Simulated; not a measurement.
# CoO: a series of runs, part 2 of 4

A sequence of runs on CoO, in the order made. Open shells can settle in several states, so each run is read by itself.

DFT PBEsol, scalar-relativistic, plane waves, PAW. The steps go on from the part before.

**3. B put at a top O site**

The input, input.yaml:

```yaml
crystal:
  lattice:
    - [2.9464519542, 0.0, 0.0]
    - [0.0, 2.9464519542, 0.0]
    - [0.0, 0.0, 25.2503684717]
  atoms:
    - { symbol: Co, position: [0.5, 0.5, 0.336628751], spin: 2.56 }
    - { symbol: O, position: [0.0, 0.0, 0.336628751], spin: 0.32 }
    - { symbol: Co, position: [0.0, 0.0, 0.419140662], spin: 2.74 }
    - { symbol: O, position: [0.5, 0.5, 0.419140662], spin: 0.4 }
    - { symbol: Co, position: [0.5, 0.5, 0.5109490973], spin: 2.67 }
    - { symbol: O, position: [0.0, 0.0, 0.5013158559], spin: 0.41 }
    - { symbol: Co, position: [0.0, 0.0, 0.5819236581], spin: 2.6 }
    - { symbol: O, position: [0.5, 0.5, 0.5909722524], spin: 0.36 }
    - { symbol: B, position: [0.5, 0.5, 0.6503773261], spin: 1.0 }
basis:
  ecutwfc: 420
kpoints:
  mp_grid: { grid: [10, 10, 1] }
hamiltonian:
  xc: pbesol
scf:
  occupations: { method: gaussian, width: 0.1 }
output:
  forces: true
  eigenvalues: true
  populations: true
  write_density: true
  write_potential: true
  elf: true
  volumetric_format: npy
magnetization:
  spin_polarized: true
relax:
  adjacent_minimum: "off"
  f_tol: 0.03
  max_steps: 70
  constraints: [{ sites: [0, 1, 2, 3] }]
efield:
  axis: 3
  dipole_correction: true
  ramp_width: 0.04
```

The run is started by

```sh
dft run input.yaml --threads 2 --pin off --max-ram 5120MiB --backend cpu --events-out ev --progress --plain --runs-dir out
```

Output:

```text
Warning: RAYON_NUM_THREADS=2 ignored (pool sized by the plan → 2); use --threads N
Engine: dft, aarch64-unknown-linux-gnu
Pseudopotentials: kind: paw
Pseudopotential: Co, paw, valence charge 17, recommended cutoff 420 eV (normal), Co.paw
Pseudopotential: O, paw, valence charge 6, recommended cutoff 420 eV (normal), O.paw
Pseudopotential: B, paw, valence charge 3, recommended cutoff 420 eV (normal), B.paw
Functional definition: PBEsol
  exchange = pbesol_x
  correlation = pbesol_c
Crystal: 9 atoms, lattice volume = 219.213 Å³
Basis set: ecut = 420 eV, 4193 PW (Γ), exchange–correlation on 40×40×360 points (8 copies of the dense FFT grid, shifted against one another)
Bands: 65, of which v1, the nominal top of the filled ones, is band 48 counted from 1 (47 counted from 0)
Symmetry: 8 space group operations
k-points: 21 of 100
Non-local potential: Co, projectors of the file, l = 0: 3, l = 1: 2, l = 2: 3, l = 3: 1
Non-local potential: O, projectors of the file, l = 0: 2, l = 1: 2, l = 2: 1
Non-local potential: B, projectors of the file, l = 0: 2, l = 1: 2, l = 2: 1
PAW form: soft (Blöchl's): semilocal exchange-correlation on the pseudo side does not see the compensation charge
PAW frozen core: Co, regenerated for the run's functional, and the local potential with it (the file was generated under x = pbe(κ = 0.804, μ = 0.2195149727645171), c = pbe(β = 0.06672455060314922))
PAW frozen core: O, regenerated for the run's functional, and the local potential with it (the file was generated under x = pbe(κ = 0.804, μ = 0.2195149727645171), c = pbe(β = 0.06672455060314922))
PAW frozen core: B, regenerated for the run's functional, and the local potential with it (the file was generated under x = pbe(κ = 0.804, μ = 0.2195149727645171), c = pbe(β = 0.06672455060314922))
PAW one-centre angular grid: Co, 590 points (default); XC on 64 Gauss nodes
PAW one-centre angular grid: O, 110 points (default); XC on 64 Gauss nodes
PAW one-centre angular grid: B, 110 points (default); XC on 64 Gauss nodes
Initial density: superposition of atomic densities (neutral atoms: chi_scale 0, normalization atom)
Starting moments: Σ|m| = 13.06 μB on 9 of 9 sites
Initial wavefunctions: pseudopotential atomic-orbital guess
Functional: x = pbesol(κ = 0.804, μ = 0.12345679012345678), c = pbesol(β = 0.046)
SCF iter   1: F=—  HF=-22744.341702 eV  |F-HF|=—  |Δ(HF+E_count)|=         —  Δρ=2.70e-2 (↑2.50e-2 ↓2.70e-2)  dr2=4.13e0  dr2_m=6.75e-1  M=11.045 μB ∫|m|=11.103 μB  β_m=1.00  ethr=3.10e-3  p=0.000 e·Å  D=6.30e-6 V/Å  ΔV_dip=-0.00 eV  dr2_dipole=2.77e-1  V_vac-E_F(+/−)=5.31/5.31 eV  ⟨swp⟩=10.0  Hψ=13210  notcnv=0  defer=26
Mixer restart at iter 1: flushing history
efield: sawtooth ramp at fractional position 0.9735 (placed from the atoms, in the widest stretch of the axis that holds none; the zero of the levels goes with the place), width 0.0400; the density the first Hamiltonian is built on has a dipole p = 0.000 e·Å; the dipole correction subtracts the counter field D = 6.30e-6 V/Å, which shifts the + side's vacuum level by -0.00 eV against the − side's; the planar-averaged density in the ramp window peaks in size at 1.3e-5 e/Å³
preconditioner: auto → LDOS  [metal: Δε(μ)=0.007 eV  Ē_g=10.603 eV  σ=0.100 eV  W_gap=0.04  n_scr=54 (ndim 8)  ℏωp=19.9 eV  f_vac=0.566  D(μ)=13.64/eV (n_scr^D=154)]
spin=Collinear: LDOS preconditioning applied to the charge; magnetization (m = ρ↑ − ρ↓) channel mixes plain (no charge-response kernel on spin).
SCF iter   2: F=—  HF=-22751.197707 eV  |F-HF|=—  |Δ(HF+E_count)|=    6.86e0  Δρ=1.34e-2 (↑1.31e-2 ↓1.34e-2)  dr2=1.51e0  dr2_m=1.89e-2  M=10.870 μB ∫|m|=11.135 μB  β_m=0.40  ethr=3.10e-3  p=-0.028 e·Å  D=-2.29e-2 V/Å  ΔV_dip=0.58 eV  dr2_dipole=3.17e-2  V_vac-E_F(+/−)=5.47/4.89 eV  ⟨swp⟩=2.3  Hψ=4513  notcnv=0  defer=291
density mixer auto → msr1: a metal under ldos (density of states about μ 2.87 of a free-electron gas's, 54 screened modes)
SCF iter   3: F=—  HF=-22756.725242 eV  |F-HF|=—  |Δ(HF+E_count)|=    5.53e0  Δρ=1.15e-2 (↑1.15e-2 ↓7.06e-3)  dr2=2.82e-1  dr2_m=8.37e-2  M=10.716 μB ∫|m|=11.121 μB  β_m=0.70  ethr=1.59e-3  p=-0.067 e·Å  D=-5.57e-2 V/Å  ΔV_dip=1.41 eV  dr2_dipole=1.42e-3  V_vac-E_F(+/−)=5.88/4.48 eV  ⟨swp⟩=2.5  Hψ=4610  notcnv=0  defer=295
SCF iter   4: F=—  HF=-22758.371908 eV  |F-HF|=—  |Δ(HF+E_count)|=         —  Δρ=6.11e-3 (↑4.15e-3 ↓6.11e-3)  dr2=5.19e-2  dr2_m=4.76e-2  M=10.630 μB ∫|m|=10.910 μB  β_m=0.70  ethr=2.97e-4  p=-0.100 e·Å  D=-8.26e-2 V/Å  ΔV_dip=2.08 eV  dr2_dipole=7.68e-3  V_vac-E_F(+/−)=6.19/4.10 eV  ⟨swp⟩=2.3  Hψ=4854  notcnv=0  defer=302
SCF iter   5: F=—  HF=-22758.389148 eV  |F-HF|=—  |Δ(HF+E_count)|=   1.72e-2  Δρ=2.42e-3 (↑1.68e-3 ↓2.42e-3)  dr2=1.14e-2  dr2_m=5.54e-3  M=10.657 μB ∫|m|=10.906 μB  β_m=0.81  ethr=5.47e-5  p=-0.106 e·Å  D=-8.73e-2 V/Å  ΔV_dip=2.20 eV  dr2_dipole=2.12e-3  V_vac-E_F(+/−)=6.20/4.00 eV  ⟨swp⟩=2.2  Hψ=4991  notcnv=0  defer=302
SCF iter   6: F=—  HF=-22758.393636 eV  |F-HF|=—  |Δ(HF+E_count)|=   4.49e-3  Δρ=1.53e-3 (↑1.33e-3 ↓1.53e-3)  dr2=8.82e-3  dr2_m=4.43e-4  M=10.664 μB ∫|m|=10.895 μB  β_m=0.68  ethr=1.20e-5  p=-0.109 e·Å  D=-8.99e-2 V/Å  ΔV_dip=2.27 eV  dr2_dipole=1.90e-4  V_vac-E_F(+/−)=6.24/3.96 eV  ⟨swp⟩=2.8  Hψ=5683  notcnv=0  defer=302
SCF iter   7: F=—  HF=-22758.391226 eV  |F-HF|=—  |Δ(HF+E_count)|=   2.41e-3  Δρ=4.82e-4 (↑2.04e-4 ↓4.82e-4)  dr2=2.29e-4  dr2_m=1.55e-4  M=10.666 μB ∫|m|=10.898 μB  β_m=0.84  ethr=9.28e-6  p=-0.110 e·Å  D=-9.07e-2 V/Å  ΔV_dip=2.29 eV  dr2_dipole=1.08e-6  V_vac-E_F(+/−)=6.24/3.95 eV  ⟨swp⟩=2.3  Hψ=5126  notcnv=0  defer=302
SCF iter   8: F=—  HF=-22758.391358 eV  |F-HF|=—  |Δ(HF+E_count)|=   1.32e-4  Δρ=2.44e-4 (↑1.20e-4 ↓2.44e-4)  dr2=1.25e-4  dr2_m=2.08e-5  M=10.668 μB ∫|m|=10.900 μB  β_m=0.89  ethr=2.41e-7  p=-0.111 e·Å  D=-9.14e-2 V/Å  ΔV_dip=2.31 eV  dr2_dipole=6.44e-6  V_vac-E_F(+/−)=6.25/3.94 eV  ⟨swp⟩=3.0  Hψ=5784  notcnv=0  defer=302
SCF iter   9: F=—  HF=-22758.391379 eV  |F-HF|=—  |Δ(HF+E_count)|=   2.04e-5  Δρ=1.02e-4 (↑8.29e-5 ↓1.02e-4)  dr2=3.53e-5  dr2_m=3.90e-6  M=10.668 μB ∫|m|=10.900 μB  β_m=0.81  ethr=1.31e-7  p=-0.111 e·Å  D=-9.14e-2 V/Å  ΔV_dip=2.31 eV  dr2_dipole=1.03e-6  V_vac-E_F(+/−)=6.25/3.94 eV  ⟨swp⟩=2.1  Hψ=4787  notcnv=0  defer=302
SCF iter  10: F=—  HF=-22758.391373 eV  |F-HF|=—  |Δ(HF+E_count)|=   6.26e-6  Δρ=1.29e-4 (↑3.05e-5 ↓1.29e-4)  dr2=5.84e-5  dr2_m=6.70e-6  M=10.669 μB ∫|m|=10.901 μB  β_m=0.81  ethr=3.71e-8  p=-0.111 e·Å  D=-9.13e-2 V/Å  ΔV_dip=2.31 eV  dr2_dipole=1.56e-6  V_vac-E_F(+/−)=6.25/3.94 eV  ⟨swp⟩=2.5  Hψ=4823  notcnv=0  defer=302
SCF iter  11: F=-22758.391367 eV  HF=-22758.391372 eV  |F-HF|=5.04e-6  |Δ(HF+E_count)|=   4.88e-8  Δρ=5.10e-5 (↑1.21e-5 ↓5.10e-5)  dr2=6.04e-6  dr2_m=1.29e-6  M=10.669 μB ∫|m|=10.900 μB  ethr=2.37e-8  p=-0.111 e·Å  D=-9.14e-2 V/Å  ΔV_dip=2.31 eV  dr2_dipole=2.23e-7  V_vac-E_F(+/−)=6.25/3.94 eV  ⟨swp⟩=23.3  Hψ=28676  notcnv=0
SCF 1 converged in 11 iterations: F = -22758.391367 eV  dr2 = 6.04e-6
relax step   1: F+E_penalty+E_count = -22758.39136741 eV  Δ(F+E_penalty+E_count) = +0.000e0 eV  max|allowed force component| = 3.009e0 eV/Å  Δτ_max = 0.0000 Å  (11 SCF iters, dr2 threshold 2.25e-5 eV, accepted)
[... from here on, the SCF cycles and remarks between the steps are left out ...]
relax step   2: F+E_penalty+E_count = -22758.54574756 eV  Δ(F+E_penalty+E_count) = -1.544e-1 eV  max|allowed force component| = 2.446e0 eV/Å  Δτ_max = 0.0533 Å  (8 SCF iters, dr2 threshold 1.00e-4 eV, accepted)
relax step   3: F+E_penalty+E_count = -22758.41666342 eV  Δ(F+E_penalty+E_count) = +1.291e-1 eV  max|allowed force component| = 7.099e0 eV/Å  Δτ_max = 0.1977 Å  (9 SCF iters, dr2 threshold 1.00e-4 eV, rejected (line search))
relax step   4: F+E_penalty+E_count = -22758.76428458 eV  Δ(F+E_penalty+E_count) = -2.185e-1 eV  max|allowed force component| = 7.710e-1 eV/Å  Δτ_max = 0.0940 Å  (12 SCF iters, accepted)
relax step   5: F+E_penalty+E_count = -22758.91435650 eV  Δ(F+E_penalty+E_count) = -1.501e-1 eV  max|allowed force component| = 7.644e-1 eV/Å  Δτ_max = 0.1000 Å  (9 SCF iters, dr2 threshold 5.90e-5 eV, accepted)
relax step   6: F+E_penalty+E_count = -22759.04452329 eV  Δ(F+E_penalty+E_count) = -1.302e-1 eV  max|allowed force component| = 3.542e0 eV/Å  Δτ_max = 0.1477 Å  (9 SCF iters, dr2 threshold 5.80e-5 eV, accepted)
relax step   7: F+E_penalty+E_count = -22759.21399473 eV  Δ(F+E_penalty+E_count) = -1.695e-1 eV  max|allowed force component| = 2.908e0 eV/Å  Δτ_max = 0.1143 Å  (9 SCF iters, dr2 threshold 1.00e-4 eV, accepted)
relax step   8: F+E_penalty+E_count = -22759.45511228 eV  Δ(F+E_penalty+E_count) = -2.411e-1 eV  max|allowed force component| = 9.095e-1 eV/Å  Δτ_max = 0.1918 Å  (9 SCF iters, dr2 threshold 1.00e-4 eV, accepted)
relax step   9: F+E_penalty+E_count = -22759.60715099 eV  Δ(F+E_penalty+E_count) = -1.520e-1 eV  max|allowed force component| = 2.009e0 eV/Å  Δτ_max = 0.1938 Å  (9 SCF iters, dr2 threshold 8.09e-5 eV, accepted)
relax step  10: F+E_penalty+E_count = -22760.00297627 eV  Δ(F+E_penalty+E_count) = -3.958e-1 eV  max|allowed force component| = 1.324e0 eV/Å  Δτ_max = 0.2000 Å  (10 SCF iters, dr2 threshold 1.00e-4 eV, accepted)
relax step  11: F+E_penalty+E_count = -22760.27186723 eV  Δ(F+E_penalty+E_count) = -2.689e-1 eV  max|allowed force component| = 1.634e0 eV/Å  Δτ_max = 0.1951 Å  (10 SCF iters, dr2 threshold 1.00e-4 eV, accepted)
relax step  12: F+E_penalty+E_count = -22760.52910526 eV  Δ(F+E_penalty+E_count) = -2.572e-1 eV  max|allowed force component| = 8.833e-1 eV/Å  Δτ_max = 0.1943 Å  (11 SCF iters, dr2 threshold 1.00e-4 eV, accepted)
relax step  13: F+E_penalty+E_count = -22760.63031827 eV  Δ(F+E_penalty+E_count) = -1.012e-1 eV  max|allowed force component| = 8.653e-1 eV/Å  Δτ_max = 0.1389 Å  (18 SCF iters, dr2 threshold 1.00e-4 eV, accepted)
relax step  14: F+E_penalty+E_count = -22760.80256376 eV  Δ(F+E_penalty+E_count) = -1.722e-1 eV  max|allowed force component| = 8.740e-1 eV/Å  Δτ_max = 0.1951 Å  (10 SCF iters, dr2 threshold 1.00e-4 eV, accepted)
relax step  15: F+E_penalty+E_count = -22760.93995709 eV  Δ(F+E_penalty+E_count) = -1.374e-1 eV  max|allowed force component| = 9.823e-1 eV/Å  Δτ_max = 0.1905 Å  (13 SCF iters, dr2 threshold 1.00e-4 eV, accepted)
relax step  16: F+E_penalty+E_count = -22761.10478035 eV  Δ(F+E_penalty+E_count) = -1.648e-1 eV  max|allowed force component| = 1.333e0 eV/Å  Δτ_max = 0.1949 Å  (9 SCF iters, dr2 threshold 1.00e-4 eV, accepted)
relax step  17: F+E_penalty+E_count = -22761.20537084 eV  Δ(F+E_penalty+E_count) = -1.006e-1 eV  max|allowed force component| = 5.281e-1 eV/Å  Δτ_max = 0.1955 Å  (8 SCF iters, dr2 threshold 1.00e-4 eV, accepted)
relax step  18: F+E_penalty+E_count = -22761.21048027 eV  Δ(F+E_penalty+E_count) = -5.109e-3 eV  max|allowed force component| = 2.657e-1 eV/Å  Δτ_max = 0.0643 Å  (8 SCF iters, dr2 threshold 4.38e-5 eV, accepted)
relax step  19: F+E_penalty+E_count = -22761.21283899 eV  Δ(F+E_penalty+E_count) = -2.359e-3 eV  max|allowed force component| = 3.503e-2 eV/Å  Δτ_max = 0.0162 Å  (6 SCF iters, dr2 threshold 1.11e-5 eV, accepted)
relax step  20: F+E_penalty+E_count = -22761.21292913 eV  Δ(F+E_penalty+E_count) = -9.014e-5 eV  max|allowed force component| = 2.201e-3 eV/Å  Δτ_max = 0.0038 Å  (8 SCF iters, accepted)
WARN: The output density's exchange-correlation potential varies sharply where the density is thin. Do not read a vacuum level from v_tot or v_xc, or from such a field of the output density. On a cell that repeats whose density bears no net charge and no dipole along the vacuum's axis use v_es (v_loc + v_h of the components); under efield.dipole_correction with no amplitude use v_es + v_field, which holds any external_charges[].barrier, or the levels of the report's work_function block, which leave it out; under a non-zero efield.amplitude the vacuum is tilted and has no level; on a cell that repeats and bears such a dipole with no correction it is tilted too, and efield.dipole_correction with no amplitude gives each side of its ramp a level where efield: is served; in a cell that repeats whose density bears a net charge (total_charge, or a fill off its count) it is curved and has none; of a slab under crystal.periodic whose density bears no net charge use v_es, which has a level on each side, short of where the two are joined; of another it falls or rises all the way out and has none; of a slab beside external_charges read slab_vacuum_level instead, which it has where they leave it neutral. The grid or the basis barely resolves most such structure, and the values can differ between equally converged runs; as a rule a tighter scf.convergence.dr2_threshold does not remove it. Where the density itself ripples (under the LDA too) a higher basis.ecutwfc lessens it. The files hold the spikes' plane waves up to the density's cutoff. Files: v_tot_of_output_density and the like, and their columns of v_z.tsv (output.write_potential); v_xc_of_output_density and the like, and their columns of v_comp_z.tsv (output.write_potential_components). Measured: with its Gaussian average of σ = 0.25 Å subtracted twice, the exchange-correlation potential is over 0.1 eV at 1357 of the grid points where the equally averaged density (valence and model cores) is under 1e-3 e/Å³, and 1.16 eV at the most among them, at an averaged density of 1.8e-7 e/Å³. The input density's (outcome.potential() and, of a run that writes arrays, v_tot and v_xc) is over 0.1 eV, so measured, at 215 points of its own thin density, 1.04 eV at the most. See output.write_potential in the manual, Limitations
WARN: an SCF from ferrimagnetic starting moments (-2.56, 0.32, -2.74, 0.40, 2.67, 0.41, 2.60, 0.36, 1.00 Bohr magnetons, atom by atom) was not made, by what the run has read of turns of its moments that order reads lower: the deck asks for what bars it, or types moments that do (magnetization.spin_polarized, in the input reference, names some of the keys), or the run goes by scf.lower_state_search: light, the default, which as a rule tries one only behind a close that has lost an order of both signs, or on which an open d or half-filled 4f shell of a PAW file has lost a moment that was set nearer to Hund's than to what is left; or, under a Hubbard U, one that names an f shell that the input leaves bare beside given moments, or a larger moment for a shell of low spin that is given one. standard, with a start from the atoms, tries one behind each close (in a relaxation, ahead of its steps or at their end). To set out from that order, type those moments (crystal.atoms[].spin; where shells were raised to Hund's moment, beside crystal.symmetry.detect: false) under scf.lower_state_search: light. The bands of the close that named these starting moments, or of the one ahead of a search that led to it (under cold or Methfessel-Paxton smearing those of the Gaussian ahead of it) read a cost of -38.33 meV for the turn to them, carried on from a small turn (-38.33 by the pairs of d shells alone)
SCF converged after 8 iterations
Magnetization: 8.6069 μB (51.8034 up, 43.1966 down)
Absolute magnetization: 8.8925 μB (∫|ρ↑−ρ↓|, with the PAW one-centre terms)
Spin contamination: 0.0744 ħ² per cell (⟨S²⟩ above its minimum at these occupations)
Per-site moments (μB) at R_I (Å): [(2.2979682438509874, 0.8594256643723235), (0.18595605474473811, 0.8594256643723235), (1.2164795432300892, 0.7616952744193749), (0.18019319605681336, 0.8594256643723235), (2.368644919072043, 0.7533234100200813), (0.2641775467990604, 0.7616952744193749), (1.3149375825089642, 0.8987800342347942), (0.11997201352924892, 0.5389536558307898), (-0.018926593872446596, 0.5389536558307898)]
Free energy (F): -22761.212929 eV
Harris-Foulkes:  -22761.212929 eV  (|F-HF|=4.47e-8)
Internal energy: -22761.149493 eV  (E = F + TS)
E sigma→0 (E₀):  -22761.181211 eV
Entropy (-TS):   -0.063436 eV (-7.048 meV/atom)
Fermi energy:    2.592228 eV
Dipole field:    D = -0.018217 V/Å  (p = -0.022068 e·Å, saw-weighted, corrected)
Work function:   Φ+ = 4.1781 eV   Φ− = 3.7182 eV
Levels:          The Fermi level and band energies are counted from a zero that moves with the ramp; work functions are not
--- Per-component energies (eV) ---
  E_band       = -2250.790410
  E_kinetic    = 2521.792142
  E_local      = -159475.196481  (includes V_loc(G=0)·N_el)
  E_nonlocal   = 2065.260818
  E_hartree    = 77975.492062
  E_xc         = -935.898348
  E_vxc        = -1205.602585  (∫ρ·V_xc dr)
  E_paw        = -6625.873910  (= ΣΔE_a)
  E_vpaw       = -2107.445445  (= ΣTr[D̂ρ^β])
  E_aug_tail   = 0.009927  (compensation charges beyond the density's cutoff)
  E_efield     = 0.000201  (sawtooth field / dipole correction)
  E_vefield    = -0.596360  (∫n·V_field dr)
  E_ewald      = 61712.354556
  E_core_change = 0.909540  (= ΣΔE_core)
  E_smearing   = -0.063436  (= −TS)
  E_closure    = -0.000000  (closes the sum)
  Σ components = -22761.212929   (vs F -22761.212929, Δ=0.00e0)
--- Forces (eV/Å), atoms counted from 1 ---
  atom   1  Co    -0.00000000     0.00000000     0.43679075
  atom   2  O     -0.00000000     0.00000000     0.44924639
  atom   3  Co     0.00000000     0.00000000    -0.59175838
  atom   4  O     -0.00000000     0.00000000    -0.29090583
  atom   5  Co     0.00000000     0.00000000    -0.00113094
  atom   6  O     -0.00000000     0.00000000    -0.00220114
  atom   7  Co     0.00000000     0.00000000    -0.00062305
  atom   8  O      0.00000000     0.00000000     0.00193562
  atom   9  B     -0.00000000     0.00000000    -0.00137169
  max |Σ_I F_I| component: 1.83e-5 eV/Å
--- Band table (eV; the first three rows and the last of 42) ---
  k-point 0 ↑: bands = ["-94.2074", "-93.8388", "-93.0730", "-92.3802", "-57.6471", "-57.5796", "-57.5796", "-57.3653", "-57.3653", "-57.0410", "-56.6030", "-56.4376", "-56.4376", "-55.9978", "-55.7169", "-55.7169", "-17.9014", "-17.6714", "-16.9326", "-16.4365", "-6.5367", "-4.2724", "-3.8514", "-3.4867", "-2.1445", "-2.1445", "-1.7441", "-1.6606", "-1.6606", "-1.4183", "-1.4183", "-1.2510", "-1.1527", "-0.8178", "-0.8178", "-0.4687", "-0.4473", "-0.1493", "0.0650", "0.3792", "0.3806", "0.4599", "0.4599", "0.5306", "0.6009", "0.6009", "0.7800", "1.3757", "1.3757", "1.4336", "1.6350", "1.6350", "1.8469", "3.7364", "4.1743", "6.0872", "6.5002", "7.0910", "7.4394", "7.7417", "7.7417", "8.5972", "8.9454", "9.7550", "10.6107"]
[... 3 lines left out ...]
--- Relaxed structure (20 steps of the walk, 19 accepted, 0 SCFs on fresh bases) ---
  F+E_penalty+E_count = -22761.21292913 eV   max|allowed force component| = 2.201e-3 eV/Å
  atoms:
    - { symbol: Co, position: [0.5, 0.5, 0.33662875099999995] }
    - { symbol: O, position: [0.0, 0.0, 0.33662875099999995] }
    - { symbol: Co, position: [0.0, 0.0, 0.419140662] }
    - { symbol: O, position: [0.5, 0.5, 0.419140662] }
    - { symbol: Co, position: [0.5, 0.5, 0.509405499689992] }
    - { symbol: O, position: [1.2409018323159336e-33, 0.0, 0.49226965418330115] }
    - { symbol: Co, position: [2.4266524720844925e-33, 0.0, 0.6587292453407313] }
    - { symbol: O, position: [0.5, 0.5, 0.5817307242423567] }
    - { symbol: B, position: [0.5, 0.5, 0.633474694578073] }
--- Löwdin populations: 9 sites ---
  site symbol       q [e]    m [muB]
     0     Co     15.9504     2.4035
     1      O      6.9056     0.2425
     2     Co     16.0111     1.3069
     3      O      6.8411     0.2377
     4     Co     15.8300     2.5301
     5      O      6.8319     0.3520
     6     Co     16.3137     1.4525
     7      O      6.4388     0.2133
     8      B      3.3738    -0.1254
  spilling = 0.005301 (of n_electrons = 95.000000)
```

Caution: the run may have ended on a state that is not the lowest.

Run time: 15 min. Hardware: 2 threads of Arm Neoverse V2, shared host; peak memory 0.79 GiB.

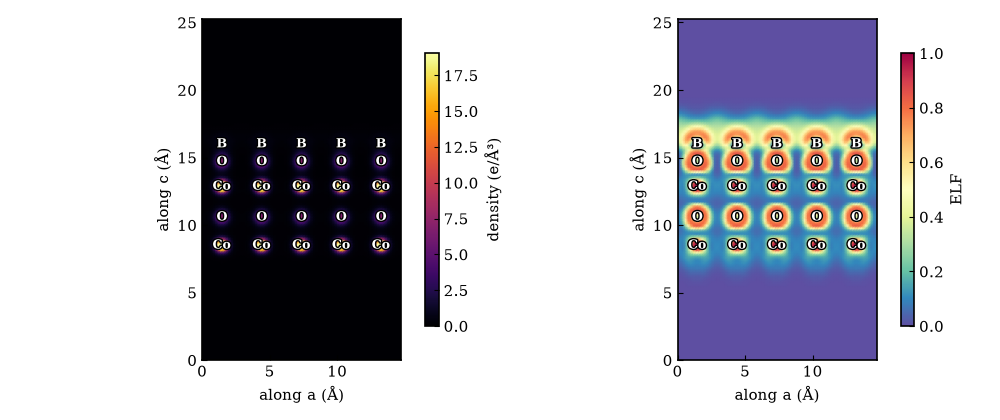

Density (left) and ELF (right) in a lattice plane of the grid's cell (edges 2.95 and 25.25 Å, at 0.500 of the third edge), which holds Co and O and B. Only atoms in the plane are labelled; the density scale stops at 19.05 e/Å³. Both are smooth fields of the valence electrons: close to the nuclei they are not physical.

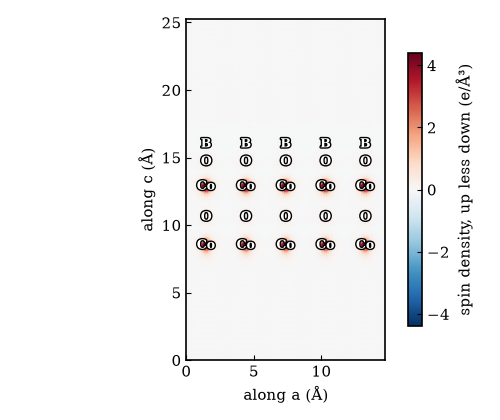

Spin density in a lattice plane of the grid's cell (edges 2.95 and 25.25 Å, at 0.500 of the third edge), which holds Co and O and B.

Outside the cores ELF peaks at 0.85 on the O–B line, 0.6 Å from O; 0.84 in the shell around O, 0.6 Å from O; 0.77 on the B–Co line, 0.8 Å from B.

(Continued in part 3 of 4.)
